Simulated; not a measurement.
# Li2O (Fm-3m):Li_i (8-fold void), thermodynamic levels from a 81-atom cell, part 2 of 2

Wanted: the transition levels of a self-interstitial in Li2O (Fm-3m), from a cell of 81 host atoms with 1 Li put in.

Place-levels on PBEsol runs: charge-transition levels and formation energies with image-charge correction and potential alignment at the atomic sites; PAW set soft_1.

So far. Step 3 (place-levels, PBEsol): Under PBEsol the gap is 4.88 eV, (+1/0) 4.91 (outside the gap), (0/−1) 5.06 (outside the gap) (with band filling) eV.

### Step 3. place-levels, PBEsol (continued)

Limit set by the element alone; other compounds of these elements are not counted. Chemical potentials from the elements' reference states: O 0.00 eV, Li -2.80 eV. Formation energy by charge state (O-rich; gap 4.88 eV):

```csv
charge,at valence top (eV),at conduction bottom (eV),correction included (eV)
+1,1.38,6.26,0.39
0,6.30,6.30,0.00
−1,11.36,6.48,-0.29
```

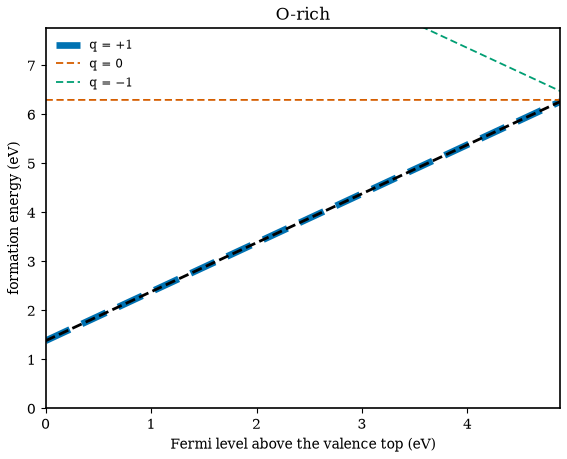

Formation energy against Fermi level; the thick line follows the lowest charge state.

### Step 4. Levels against the band edges, r2SCAN

r2SCAN on the same structure is run to see how far the result rests on the functional, though not on the errors that semilocal functionals share; the sampling changes too, to one point at (¼, ¼, ¼), so differences hold both changes.

Input file qm1.r2scan/input.yaml:

```yaml
crystal:
  checkpoint: "../qm1.relax_smeared.run"
  host: checkpoint
total_charge: -1
basis:
  ecutwfc: 500
  xc_grid: 2
hamiltonian:
  xc: r2scan
  pseudopotentials: { kind: paw, paw: { folder: soft_1 } }
kpoints:
  mp_grid: { grid: [1, 1, 1], shift: [0.25, 0.25, 0.25] }
scf:
  occupations: { method: fermi_dirac, width: 0.01 }
  max_iter: 60
output:
  forces: true
  eigenvalues: true
  charged_corrections:
    epsilon: 2.94
    static_epsilon: 7.44
    defect_position: [0.166667, 0.833333, 0.833333]
checkpoint:
  write: "../qm1.r2scan.run"
  compress: false
  write_wavefunctions: false
  write_every: 100000
```

Run time: 19 s. Hardware: 4 threads of Arm Neoverse V2, shared host; peak memory 1.5 GiB.

Input file levels.r2scan.yaml:

```yaml
host:
  run: host.r2scan.run
states: [qm1.r2scan.run, q0_M1.r2scan.run, qp1.r2scan.run, qm1_M2.r2scan.run]
geometry_from:
  qm1.r2scan.run: qm1.relax_smeared.run
  q0_M1.r2scan.run: q0_M1.relax.run
  qp1.r2scan.run: qp1.relax.run
  qm1_M2.r2scan.run: qm1_M2.relax.run
  host.r2scan.run: host.relax.run
chemical_potentials:
  Li:
    energy: -205.132397
    dataset: <sha256 of the dataset>
```

Run with:

```
$ dft place-levels levels.r2scan.yaml -- --threads 4 --pin off --max-ram 7536MiB
```

Numbers of over 12 decimals in the logs are rounded to 6 here.

Output:

```text
(+1/0) 5.927 eV above the valence edge, in the conduction band
[...]
formation energy of charge +1: -1.642 eV with the Fermi level at the valence edge
formation energy of charge 0: +4.285 eV with the Fermi level at the valence edge
formation energy of charge -1: +10.249 eV with the Fermi level at the valence edge
  edges by r2scan, gap 5.752 eV; the host is sampled to repeats of 9.71 Å
[... the lines on each state left out ...]
```

It took 0.24 s on 4 threads.

Under r2SCAN the gap is 5.75 eV, (+1/0) 5.93 (outside the gap), (0/−1) 5.96 (outside the gap) (with band filling) eV; the stage before (PBEsol, at other k-points) gave a gap of 4.88 eV and levels within 1.01 eV of these.

### Step 5. What a wrong or other choice does

The levels are placed again with one choice changed, to see how much they rest on it.

levels.try0.yaml is levels.point.yaml with these lines changed:

```diff
-epsilon: 2.94
-static_epsilon: 7.44
+epsilon: 1.0001
+static_epsilon: 1.0001
```

Run with:

```
$ dft place-levels levels.try0.yaml -- --threads 4 --pin off --max-ram 7536MiB
```

Output:

```text
(+1/0) 3.519 eV above the valence edge, 1.361 eV under the conduction edge
[...]
formation energy of charge +1: -0.022 eV with the Fermi level at the valence edge
formation energy of charge 0: +3.497 eV with the Fermi level at the valence edge
formation energy of charge -1: +8.557 eV with the Fermi level at the valence edge
vertical -1 to 0: no energy, since no alignment is typed
vertical +1 to 0: no energy, since no alignment is typed
vertical -1 to 0: no energy, since no alignment is typed
  edges by pbesol, gap 4.880 eV; the host is sampled to repeats of 19.42 Å
[... the lines on each state left out ...]
```

It took 0.43 s on 4 threads of Arm Neoverse V2, shared host.

The change: no screening of the image charge.

Levels in eV above the valence top; the changed ones are not the defect's:

```csv
,gap (eV),(+1/0),(0/−1)
changed,4.88,3.52,5.06
as set up,4.88,4.91,5.06
```

The largest shift is 1.40 eV, band-filling terms included.

### Step 6. Cost and result

Levels between neighbouring charges, in eV above each run's own valence top:

```csv
,gap (eV),(+1/0),(0/−1),CPU time a state at this stage (restarts are quicker than cold starts)
"PBEsol, 2×2×2 shifted mesh",4.88,4.91,5.06,6 min
"r2SCAN on PBEsol structures, (¼, ¼, ¼)",5.75,5.93,5.96,2.8 min
```

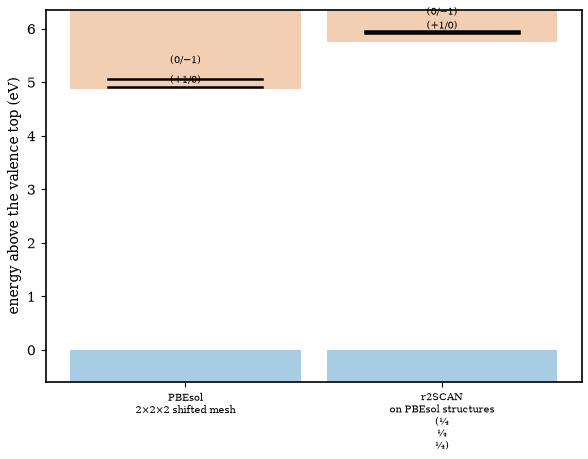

Levels between stable charges at each rung, each against its own band edges (shaded).

### Step 7. Results

| Item | Value |
| --- | --- |
| gap of the host | 4.88 eV (PBEsol) |
| level (plus 1/0) | 4.91 eV above the valence top, past the conduction bottom |
| level (0/minus 1) | 5.06 eV above the valence top, past the conduction bottom (5.42 eV above the valence top without the band-filling term) |
| lowest of the charges placed, just above the valence top (0.02 eV) | +1 |
| lowest of the charges placed, just below the conduction bottom (0.02 eV) | +1 |
| lowest formation energy at mid-gap of the charges run, Li-rich | 1.02 eV |
| lowest formation energy at mid-gap of the charges run, O-rich | 3.82 eV |
| standing of these levels | doubtful, see below |

In words: Of the charges placed (−1, 0 and +1), +1 is the lowest from 0.02 eV above the valence top to 0.02 eV below the conduction bottom, a gap of 4.88 eV. A neutral run at a charged structure lies 0.03 eV below the neutral state placed. Unless it holds a band carrier, charge 0 isn't at its lowest here, and with that energy the steps would read (+1/0) 4.89 eV and (0/−1) 5.09 eV, which can change which charges are lowest. (+1/0) lies 0.03 eV from a band edge, less than the doubt on such levels. Charges above +1 were not placed, so these runs say nothing of levels that involve them. States placed: +1 at 0 μB; 0 at 1 μB; −1 at 0 μB and 2 μB. Other spin states or structures, where not listed, weren't placed. The program finds carriers beyond a band edge of the host and adds a band-filling term at charge −1 (-0.36 eV); steps to such a charge show no bound level, and a defect level inside a band would be read the same way. The program doubts the alignment of potentials for at least one state, a sign that the cell is small. Limits: PBEsol makes the gap too small and tends to spread out bound carriers; where a gas molecule sets a chemical potential or the host's formation energy, its binding is uncorrected; force components of up to 0.19 eV/Å remain in a run at the final settings.

[Logs are printed without paths, hosts, clocks, repeated set-up lines and the standing remarks that a program may print on its own settings, such as how far it seeks lower states.]

[Hosts, paths, dates, database ids (printed as entryN), source tags and the programs' standing remarks are cut or masked in the printed files.]

[Where a table of states has a column of steps, it counts the stored structures, which are thinned; the runs took as many ionic steps or more.]

[A defect's name tells the site on which it was built; relaxed atoms can leave that site.]

[For some hosts the program warned that the k-mesh of the response run may be too coarse for force constants and the static dielectric constant; such warnings are not shown here.]
